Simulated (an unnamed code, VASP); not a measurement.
# Sr2TaGaO6: VASP beside the unnamed code, part 2 of 4

One calculation is typed for both programs; each brings its own data sets and cutoff. How far apart do they land?

VASP 6.6.1 and the unnamed code.

So far: Set-up; the unnamed code: band structure, PBE.

## Step 3: VASP: band structure, PBE

Level of this step: PBE; plane waves and PAW (Ta_pv, Sr_sv, Ga_d, O) (VASP).

The same cell, functional, mesh and smearing now go to VASP, with its own data sets and cutoff.

Lines of VASP's logs that name or quote its potential files are left out.

File INCAR:

```
SYSTEM = Sr2TaGaO6
PREC = Accurate
ENCUT = 460
EDIFF = 1E-06
NELM = 100
ISMEAR = 0
SIGMA = 0.03
LREAL = .FALSE.
ALGO = Normal
GGA = PE
NBANDS = 64
LASPH = .TRUE.
LORBIT = 11
LWAVE = .FALSE.
LCHARG = .FALSE.
KPAR = 16
```

File POSCAR:

```
Sr2TaGaO6
1.0
   -2.7876950000      2.7876950000      3.9474500000
    2.7876950000     -2.7876950000      3.9474500000
    2.7876950000      2.7876950000     -3.9474500000
Ta Sr Ga O
1 2 1 6
Direct
    0.5000000000      0.5000000000      0.0000000000
    0.2500000000      0.7500000000      0.5000000000
    0.7500000000      0.2500000000      0.5000000000
    0.0000000000      0.0000000000      0.0000000000
    0.7174355653      0.2185967443      0.9360323096
    0.7814032557      0.7174355653      0.4988388209
    0.2825644347      0.7814032557      0.0639676904
    0.2185967443      0.2825644347      0.5011611791
    0.7503241146      0.7503241146      0.0000000000
    0.2496758854      0.2496758854      0.0000000000
```

File KPOINTS:

```
Automatic mesh
0
Gamma
6 6 6
0 0 0
```

File KPOINTS_OPT:

```
Line mode
8
Line-mode
Reciprocal
  0.00000000   0.00000000   0.00000000 GAMMA
  0.00000000   0.00000000   0.50000000 X

  0.00000000   0.00000000   0.50000000 X
 -0.24936026   0.24936026   0.50000000 Y

 -0.24936026   0.24936026   0.50000000 Y
 -0.37468013   0.37468013   0.37468013 S

 -0.37468013   0.37468013   0.37468013 S
  0.00000000   0.00000000   0.00000000 GAMMA

  0.00000000   0.00000000   0.00000000 GAMMA
  0.50000000   0.50000000  -0.50000000 Z

  0.50000000   0.50000000  -0.50000000 Z
  0.37468013   0.62531987  -0.37468013 S1

  0.37468013   0.62531987  -0.37468013 S1
  0.00000000   0.50000000   0.00000000 N

  0.00000000   0.50000000   0.00000000 N
  0.25000000   0.25000000   0.25000000 P

  0.25000000   0.25000000   0.25000000 P
  0.50000000   0.50000000  -0.24936026 Y1

  0.50000000   0.50000000  -0.24936026 Y1
  0.50000000   0.50000000  -0.50000000 Z

  0.00000000   0.00000000   0.50000000 X
  0.25000000   0.25000000   0.25000000 P
```

Potentials, in the order of the species: Ta_pv, Sr_sv, Ga_d and O (PBE family, release 64).

Command:

```
> mpirun -np 16 vasp_std
```

Numbers of over 12 decimals in the logs are rounded to 6 here.

The program printed:

```text
[banner, memory and clock lines left out]
running   16 mpi-ranks, on    1 nodes
 distrk:  each k-point on    1 cores,   16 groups
 distr:  one band on    1 cores,    1 groups

 POSCAR found type information on POSCAR TaSrGaO
 POSCAR found :  4 types and      10 ions
|                                                                             |
|           W    W    AA    RRRRR   N    N  II  N    N   GGGG   !!!           |
|           W    W   A  A   R    R  NN   N  II  NN   N  G    G  !!!           |
|           W    W  A    A  R    R  N N  N  II  N N  N  G       !!!           |
|           W WW W  AAAAAA  RRRRR   N  N N  II  N  N N  G  GGG   !            |
|           WW  WW  A    A  R   R   N   NN  II  N   NN  G    G                |
|           W    W  A    A  R    R  N    N  II  N    N   GGGG   !!!           |
|                                                                             |
|     For optimal performance we recommend to set                             |
|       NCORE = 2 up to number-of-cores-per-socket                            |
|     NCORE specifies how many cores store one orbital (NPAR=cpu/NCORE).      |
|     This setting can greatly improve the performance of VASP for DFT.       |
|     The default, NCORE=1 might be grossly inefficient on modern             |
|     multi-core architectures or massively parallel machines. Do your        |
|     Unfortunately you need to use the default for GW and RPA                |
|     calculations (for HF NCORE is supported but not extensively tested      |
|     yet).                                                                   |
|                                                                             |

 LDA part: xc-table for (Slater+PW92), standard interpolation
 POSCAR, INCAR and KPOINTS ok, starting setup
 FFT: planning ... GRIDC
 FFT: planning ... GRID_SOFT
 FFT: planning ... GRID
 WAVECAR not read
 entering main loop
       N       E                     dE             d eps       ncg     rms          rms(c)
DAV:   1     0.748515930804E+03    0.74852E+03   -0.35734E+04  5376   0.144E+03
DAV:   2     0.145619291425E+02   -0.73395E+03   -0.65927E+03  5112   0.446E+02
DAV:   3    -0.828131487305E+02   -0.97375E+02   -0.95301E+02  5720   0.134E+02
DAV:   4    -0.875684304180E+02   -0.47553E+01   -0.47178E+01  6320   0.285E+01
DAV:   5    -0.877234066723E+02   -0.15498E+00   -0.15478E+00  6576   0.431E+00    0.419E+01
DAV:   6    -0.754897420393E+02    0.12234E+02   -0.30591E+01  6256   0.368E+01    0.225E+01
DAV:   7    -0.753500431804E+02    0.13970E+00   -0.23397E+00  5264   0.717E+00    0.147E+01
DAV:   8    -0.752868830947E+02    0.63160E-01   -0.55009E-01  5936   0.419E+00    0.363E+00
DAV:   9    -0.752631614617E+02    0.23722E-01   -0.66495E-02  5800   0.129E+00    0.436E-01
DAV:  10    -0.752632429418E+02   -0.81480E-04   -0.92817E-03  6480   0.434E-01    0.205E-01
DAV:  11    -0.752637050524E+02   -0.46211E-03   -0.91697E-04  6528   0.175E-01    0.113E-01
DAV:  12    -0.752637754330E+02   -0.70381E-04   -0.10145E-04  6048   0.556E-02    0.410E-02
DAV:  13    -0.752637787159E+02   -0.32830E-05   -0.22842E-05  5880   0.241E-02    0.139E-02
DAV:  14    -0.752637797978E+02   -0.10819E-05   -0.47852E-06  5424   0.107E-02    0.315E-03
DAV:  15    -0.752637799335E+02   -0.13568E-06   -0.75751E-07  3992   0.454E-03
   1 F= -.75263780E+02 E0= -.75263780E+02  d E =-.294312E-15
 Start KPOINTS_OPT (optional k-point list driver)
k-point batch [1-36\88]
       N       E                     dE             ncg
DAV:   1     0.541758106638E+04   -0.43750E+05     5376
DAV:   2    -0.202998526248E+05   -0.25717E+05     5032
DAV:   3    -0.237070272285E+05   -0.34072E+04     5792
DAV:   4    -0.238833423791E+05   -0.17632E+03     6392
DAV:   5    -0.238887292739E+05   -0.53869E+01     6568
DAV:   6    -0.238888165691E+05   -0.87295E-01     6248
DAV:   7    -0.238888180950E+05   -0.15259E-02     6720
DAV:   8    -0.238888181214E+05   -0.26447E-04     5496
DAV:   9    -0.238888181218E+05   -0.37233E-06     4224
[...]
k-point batch [73-88\88]
       N       E                     dE             ncg
DAV:   1     0.404893747437E+05   -0.29593E+05     2440
DAV:   2     0.290664100034E+05   -0.11423E+05     2248
DAV:   3     0.275029560048E+05   -0.15635E+04     2608
DAV:   4     0.274172581194E+05   -0.85698E+02     2928
DAV:   5     0.274147612881E+05   -0.24968E+01     2824
DAV:   6     0.274146851610E+05   -0.76127E-01     2864
DAV:   7     0.274146843922E+05   -0.76879E-03     2888
DAV:   8     0.274146843727E+05   -0.19573E-04     2592
DAV:   9     0.274146843723E+05   -0.35028E-06     1944
```

Hardware: 16 MPI ranks of Intel Xeon 6975P-C (Granite Rapids), shared host.

Parts of OUTCAR (step 3):

```text
ion  position               nearest neighbor table
   1  0.500  0.500  0.000-   9 1.98  10 1.98   6 1.98   8 1.98   7 1.98   5 1.98   2 3.42   3 3.42
                             2 3.42   3 3.42   2 3.42   3 3.42   2 3.42   3 3.42
   2  0.250  0.750  0.500-   6 2.62   7 2.62   5 2.62   8 2.62   9 2.79  10 2.79   9 2.79  10 2.79
                             8 2.97   5 2.97   7 2.97   6 2.97   4 3.42   4 3.42   1 3.42   1 3.42
   3  0.750  0.250  0.500-   8 2.62   5 2.62   7 2.62   6 2.62   9 2.79  10 2.79   9 2.79  10 2.79
                             6 2.97   7 2.97   5 2.97   8 2.97   1 3.42   1 3.42   4 3.42   4 3.42
   4  0.000  0.000  0.000-   9 1.97  10 1.97   5 1.99   7 1.99   8 1.99   6 1.99   3 3.42   2 3.42
                             3 3.42   2 3.42   3 3.42   2 3.42   3 3.42   2 3.42
   5  0.717  0.219  0.936-   1 1.98   4 1.99   3 2.62   2 2.62   2 2.97   3 2.97
   6  0.781  0.717  0.499-   1 1.98   4 1.99   2 2.62   3 2.62   3 2.97   2 2.97
   7  0.283  0.781  0.064-   1 1.98   4 1.99   2 2.62   3 2.62   3 2.97   2 2.97
   8  0.219  0.283  0.501-   1 1.98   4 1.99   3 2.62   2 2.62   2 2.97   3 2.97
   9  0.750  0.750  0.000-   4 1.97   1 1.98   3 2.79   2 2.79   3 2.79   2 2.79
  10  0.250  0.250  0.000-   4 1.97   1 1.98   3 2.79   2 2.79   2 2.79   3 2.79

  LATTYP: Found a body centered tetragonal cell.
 ALAT       =     5.5753900000
 C/A-ratio  =     1.4160265022

 Subroutine GETGRP returns: Found  8 space group operations
 (whereof  8 operations were pure point group operations)

The static configuration has the point symmetry C_4h.

 Found     36 irreducible k-points:

   k-points           NKPTS =     36   k-points in BZ     NKDIM =     36   number of bands    NBANDS=     64

   dimension x,y,z NGX =    40 NGY =   40 NGZ =   40
   dimension x,y,z NGXF=    80 NGYF=   80 NGZF=   80

   ENCUT  =  460.0 eV  33.81 Ry    5.81 a.u.   9.76  9.76  9.76*2*pi/ulx,y,z

   NELECT =      80.0000    total number of electrons

 k-points in reciprocal lattice and weights: Automatic mesh
   0.00000000  0.00000000  0.00000000       0.005
   0.16666667  0.00000000  0.00000000       0.037
   0.33333333  0.00000000 -0.00000000       0.037
   0.50000000  0.00000000  0.00000000       0.019
   0.16666667  0.16666667  0.00000000       0.037
   0.33333333  0.16666667 -0.00000000       0.037
  -0.16666667 -0.33333333  0.00000000       0.037
   0.50000000  0.16666667 -0.00000000       0.037
  -0.16666667  0.50000000  0.00000000       0.037
[...]
-0.33333333 -0.33333333  0.33333333       0.009
   0.50000000  0.50000000  0.50000000       0.005

 average (electrostatic) potential at core
       1 -39.0313       2 -35.3327       3 -35.3327       4 -65.0210       5 -70.2799
       6 -70.2799       7 -70.2799       8 -70.2799       9 -70.3573      10 -70.3573

 E-fermi :   3.2997

 k-point     1 :       0.0000    0.0000    0.0000
  band No.  band energies     occupation
    ...
     36       2.6661      2.00000
     37       2.6661      2.00000
     38       2.8830      2.00000
     39       3.1384      2.00000
     40       3.1384      2.00000
     41       7.2983      0.00000
     42       7.2983      0.00000
     43       7.3885      0.00000
     44       8.3503      0.00000
     45       8.6778      0.00000
    ...

 k-point     2 :       0.1667    0.0000    0.0000
  band No.  band energies     occupation
    ...
     36       2.6400      2.00000
     37       2.6788      2.00000
     38       2.8542      2.00000
     39       2.9809      2.00000
     40       3.0427      2.00000
     41       7.4096      0.00000
     42       7.4326      0.00000
     43       7.5024      0.00000
     44       8.8119      0.00000
     45       9.0050      0.00000
    ...

 k-point     3 :       0.3333    0.0000   -0.0000
  band No.  band energies     occupation
    ...
     36       2.5589      2.00000
     37       2.6543      2.00000
     38       2.7233      2.00000
     39       2.7454      2.00000
     40       2.8260      2.00000
     41       7.5611      0.00000
     42       7.6190      0.00000
     43       7.7053      0.00000
     44       9.7537      0.00000
     45       9.8351      0.00000
    ...

  Total        3.3943449      3.3943449      4.6045944     -0.0000000      0.0000000      0.0000000
  in kB       44.3199646     44.3199646     60.1221936     -0.0000001      0.0000000      0.0000000
  external PRESSURE =      49.5873743 kB  Pullay stress =       0.0000000 kB

  energy-cutoff  :      460.00
  volume of cell :      122.71
      direct lattice vectors                 reciprocal lattice vectors
    -2.787695000  2.787695000  3.947450000     0.000000000  0.179359650  0.126664049
     2.787695000 -2.787695000  3.947450000     0.179359650  0.000000000  0.126664049
     2.787695000  2.787695000 -3.947450000     0.179359650  0.179359650  0.000000000

 POSITION                                       TOTAL-FORCE (eV/Angst)
 -----------------------------------------------------------------------------------
      0.00000      0.00000      3.94745        -0.000000     -0.000000      0.000000
      2.78770     -0.00000      1.97372        -0.000000     -0.000000      0.000000
     -0.00000      2.78770      1.97372        -0.000000     -0.000000      0.000000
      0.00000      0.00000      0.00000        -0.000000     -0.000000      0.000000
      1.21876      3.99998      0.00000        -0.071808      0.042588      0.000000
      1.21229      1.56893      3.94745         0.042588      0.071808      0.000000
      1.56893     -1.21229      3.94745         0.071808     -0.042588      0.000000
      1.57541      1.21876     -0.00000        -0.042588     -0.071808     -0.000000
      0.00000      0.00000      5.92373        -0.000000     -0.000000      0.069133
      0.00000      0.00000      1.97117        -0.000000     -0.000000     -0.069133
 -----------------------------------------------------------------------------------
    total drift:                               -0.000000     -0.000000      0.000000

  FREE ENERGIE OF THE ION-ELECTRON SYSTEM (eV)
  ---------------------------------------------------
  free  energy   TOTEN  =       -75.2637799335 eV

  energy  without entropy=      -75.2637799335  energy(sigma->0) =      -75.26377993

 total charge
# of ion       s       p       d       tot
------------------------------------------
    1        0.362   6.378   2.144   8.885
    2        2.000   5.796   0.209   8.005
    3        2.000   5.796   0.209   8.005
    4        0.639   0.724  10.270  11.633
    5        1.566   3.514   0.000   5.081
    6        1.566   3.514   0.000   5.081
    7        1.566   3.514   0.000   5.081
    8        1.566   3.514   0.000   5.081
    9        1.566   3.515   0.000   5.081
   10        1.566   3.515   0.000   5.081
--------------------------------------------------
tot         14.399  39.780  12.832  67.010

[... 3 further parts left out ...]
```

The run ends at a pressure of 4.96 GPa, with forces up to 0.083 eV/Å.

## Step 4: Side by side

Known differences besides the PAW data sets themselves: the data sets hold 82 valence electrons in the unnamed code (default PAW (the set named soft_2) files) and 80 in VASP; the cutoff is 420 eV in the unnamed code and 460 eV in VASP. Total energies have different zeros and are not compared.

Compared:

```
                     quantity  unnamed  VASP  difference
               pressure (GPa)    4.90   4.96       -0.06
gap over the path points (eV)   4.196  4.157      +0.040
```

Forces (eV/Å; atoms numbered as in POSCAR):

| atom | unnamed code x, y, z | VASP x, y, z |
| --- | --- | --- |
| Ta1 | 0.000, 0.000, 0.000 | 0.000, 0.000, 0.000 |
| Sr2 | 0.000, 0.000, 0.000 | 0.000, 0.000, 0.000 |
| Sr3 | 0.000, 0.000, 0.000 | 0.000, 0.000, 0.000 |
| Ga4 | 0.000, 0.000, 0.000 | 0.000, 0.000, 0.000 |
| O5 | -0.049, 0.017, 0.000 | -0.072, 0.043, 0.000 |
| O6 | 0.017, 0.049, 0.000 | 0.043, 0.072, 0.000 |
| O7 | 0.049, -0.017, 0.000 | 0.072, -0.043, 0.000 |
| O8 | -0.017, -0.049, 0.000 | -0.043, -0.072, 0.000 |
| O9 | 0.000, 0.000, 0.034 | 0.000, 0.000, 0.069 |
| O10 | 0.000, 0.000, -0.034 | 0.000, 0.000, -0.069 |

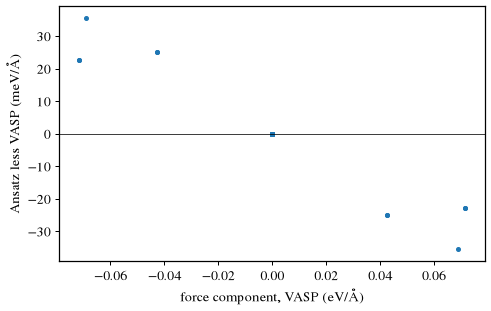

Difference of the force components against their size.

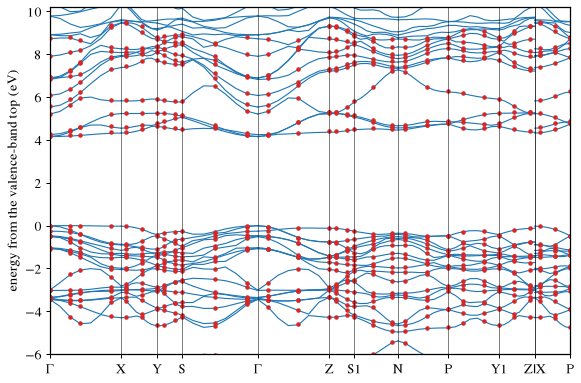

Bands from VASP (lines) and levels from the unnamed code (dots). Dots without a line are higher empty bands that the VASP plot leaves out.

Levels at points of the path, from each program's valence-band top (eV; 4 filled, then empty):

| k (reciprocal lattice) | unnamed code | VASP |
| --- | --- | --- |
| 0.000 0.000 0.000 | -0.47 -0.26 0.00 0.00 4.20 4.20 4.29 | -0.48 -0.26 0.00 0.00 4.16 4.16 4.25 |
| 0.000 0.000 0.143 | -0.58 -0.31 -0.20 0.00 4.22 4.40 4.45 | -0.59 -0.31 -0.20 0.00 4.18 4.36 4.42 |
| 0.000 0.000 0.214 | -0.70 -0.40 -0.40 0.00 4.25 4.61 4.62 | -0.71 -0.41 -0.41 0.00 4.21 4.57 4.58 |
| 0.000 0.000 0.429 | -1.06 -0.86 -0.82 -0.02 4.35 4.64 5.21 | -1.07 -0.87 -0.83 -0.02 4.31 4.60 5.18 |
| -0.036 0.036 0.500 | -1.11 -0.90 -0.86 -0.03 4.37 4.60 5.27 | -1.11 -0.91 -0.87 -0.04 4.33 4.56 5.23 |
| -0.142 0.142 0.500 | -1.08 -1.00 -0.72 -0.17 4.50 4.71 5.27 | -1.09 -1.02 -0.73 -0.17 4.47 4.68 5.24 |
| -0.249 0.249 0.500 | -1.27 -1.08 -0.47 -0.41 4.67 4.77 5.28 | -1.28 -1.09 -0.47 -0.42 4.63 4.73 5.24 |
| -0.285 0.285 0.464 | -1.21 -0.95 -0.60 -0.34 4.62 4.87 5.27 | -1.22 -0.96 -0.61 -0.34 4.59 4.83 5.24 |
| -0.339 0.339 0.410 | -1.15 -0.83 -0.68 -0.28 4.54 5.02 5.21 | -1.15 -0.83 -0.69 -0.28 4.50 4.98 5.17 |
| -0.375 0.375 0.375 | -1.03 -0.95 -0.62 -0.26 4.51 5.09 5.15 | -1.04 -0.96 -0.64 -0.27 4.47 5.06 5.11 |

The forces differ by 15 meV/Å r.m.s., which is 43.6 % of the r.m.s. force of 0.04 eV/Å (both taken over all components). Among the levels compared (up to four filled and three empty ones at each point), filled levels agree within 13 meV and empty ones within 40 meV. The unnamed code's pressure holds a Pulay correction of 0.60 GPa; VASP's holds none.

## Step 5: What moves the difference

The difference is large enough to ask for its cause, so further runs change the set-up of one program at a time, as the table lists.

```
                                        run  r.m.s. force difference (meV/Å)
                                   as above                               15
norm-conserving potentials (cutoff 1240 eV)                               14
```

The further unnamed-code run took 34 s on 4 threads of Arm Neoverse V1, shared host.

## Step 6: VASP: band structure, r2SCAN

Levels along a path test the potential and the projectors away from the mesh points.

Changes to INCAR since step 3:

```diff
@@ -9,5 +9,5 @@
 ALGO = Normal
-GGA = PE
+METAGGA = R2SCAN
+LASPH = .TRUE.
 NBANDS = 64
-LASPH = .TRUE.
 LORBIT = 11
```

POSCAR is that of step 3.

KPOINTS is that of step 3.

KPOINTS_OPT is that of step 3.

Command:

```
> mpirun -np 16 vasp_std
```

The program printed:

```text
[banner, memory and clock lines left out]
running   16 mpi-ranks, on    1 nodes
[...]
[... a notice as in an earlier step ...]

|                                                                             |
|               ----> ADVICE to this user running VASP <----                  |
|                                                                             |
|     You enforced a specific xc type in the INCAR file but a different       |
|     [... a line on the potential file left out ...]
|     I HOPE YOU KNOW WHAT YOU ARE DOING!                                     |
|                                                                             |

 LDA part: xc-table for (None), standard interpolation
 POSCAR, INCAR and KPOINTS ok, starting setup
[...]
entering main loop
       N       E                     dE             d eps       ncg     rms          rms(c)
DAV:   1     0.662043160261E+03    0.66204E+03   -0.36514E+04  5408   0.147E+03
DAV:   2    -0.864380742094E+02   -0.74848E+03   -0.67287E+03  5120   0.457E+02
[...]
1 F= -.15663532E+03 E0= -.15663532E+03  d E =-.131484E-32
 Start KPOINTS_OPT (optional k-point list driver)
k-point batch [1-36\88]
       N       E                     dE             ncg
DAV:   1     0.437967078261E+04   -0.44788E+05     5352
DAV:   2    -0.224128410364E+05   -0.26793E+05     4992
DAV:   3    -0.259163085087E+05   -0.35035E+04     5832
DAV:   4    -0.260883216980E+05   -0.17201E+03     6280
DAV:   5    -0.260938817910E+05   -0.55601E+01     6664
DAV:   6    -0.260939652811E+05   -0.83490E-01     6136
DAV:   7    -0.260939671586E+05   -0.18775E-02     6664
DAV:   8    -0.260939671852E+05   -0.26610E-04     5416
DAV:   9    -0.260939671858E+05   -0.55016E-06     4112
[...]
k-point batch [73-88\88]
       N       E                     dE             ncg
DAV:   1     0.399996226300E+05   -0.30082E+05     2440
DAV:   2     0.281094186825E+05   -0.11890E+05     2224
DAV:   3     0.265229587583E+05   -0.15865E+04     2568
DAV:   4     0.264384086731E+05   -0.84550E+02     2968
DAV:   5     0.264361315572E+05   -0.22771E+01     2912
DAV:   6     0.264360868293E+05   -0.44728E-01     2752
DAV:   7     0.264360859501E+05   -0.87926E-03     2928
DAV:   8     0.264360859356E+05   -0.14510E-04     2488
DAV:   9     0.264360859352E+05   -0.37302E-06     1920
```

OUTCAR, selected parts (step 6):

```text
  Total       -0.2649773     -0.2649773      1.0672655      0.0000007     -0.0000000      0.0000000
  in kB       -3.4598088     -3.4598088     13.9352867      0.0000091     -0.0000000      0.0000000
  external PRESSURE =       2.3385564 kB  Pullay stress =       0.0000000 kB

 POSITION                                       TOTAL-FORCE (eV/Angst)
 -----------------------------------------------------------------------------------
      0.00000      0.00000      3.94745         0.000000      0.000000      0.000000
      2.78770     -0.00000      1.97372         0.000000      0.000000      0.000000
     -0.00000      2.78770      1.97372         0.000000      0.000000     -0.000000
      0.00000      0.00000      0.00000         0.000000      0.000000     -0.000000
      1.21876      3.99998      0.00000        -0.016177      0.085764     -0.000000
      1.21229      1.56893      3.94745         0.085764      0.016177      0.000000
      1.56893     -1.21229      3.94745         0.016177     -0.085764      0.000000
      1.57541      1.21876     -0.00000        -0.085764     -0.016177      0.000000
      0.00000      0.00000      5.92373         0.000000      0.000000      0.064606
      0.00000      0.00000      1.97117        -0.000000     -0.000000     -0.064606
 -----------------------------------------------------------------------------------
    total drift:                               -0.000000     -0.000000      0.000000

  FREE ENERGIE OF THE ION-ELECTRON SYSTEM (eV)
  ---------------------------------------------------
  free  energy   TOTEN  =      -156.6353198072 eV

  energy  without entropy=     -156.6353198072  energy(sigma->0) =     -156.63531981

[... 2 parts as in an earlier step ...]

[... 1 further part left out ...]
[key lines of the parts left out:]
E-fermi :   3.0298
```

The run ends at a pressure of 0.23 GPa, with forces up to 0.087 eV/Å.

(Continued in part 3 of 4.)

[Lines on the potential files, build, host, timing and source positions are cut from VASP's logs without a mark.]

[Logs are printed without paths, hosts, clocks, repeated set-up lines and the standing remarks that a program may print on its own settings, such as how far it seeks lower states.]

[Hosts, paths, dates, database ids (printed as entryN), source tags and the programs' standing remarks are cut or masked in the printed files.]
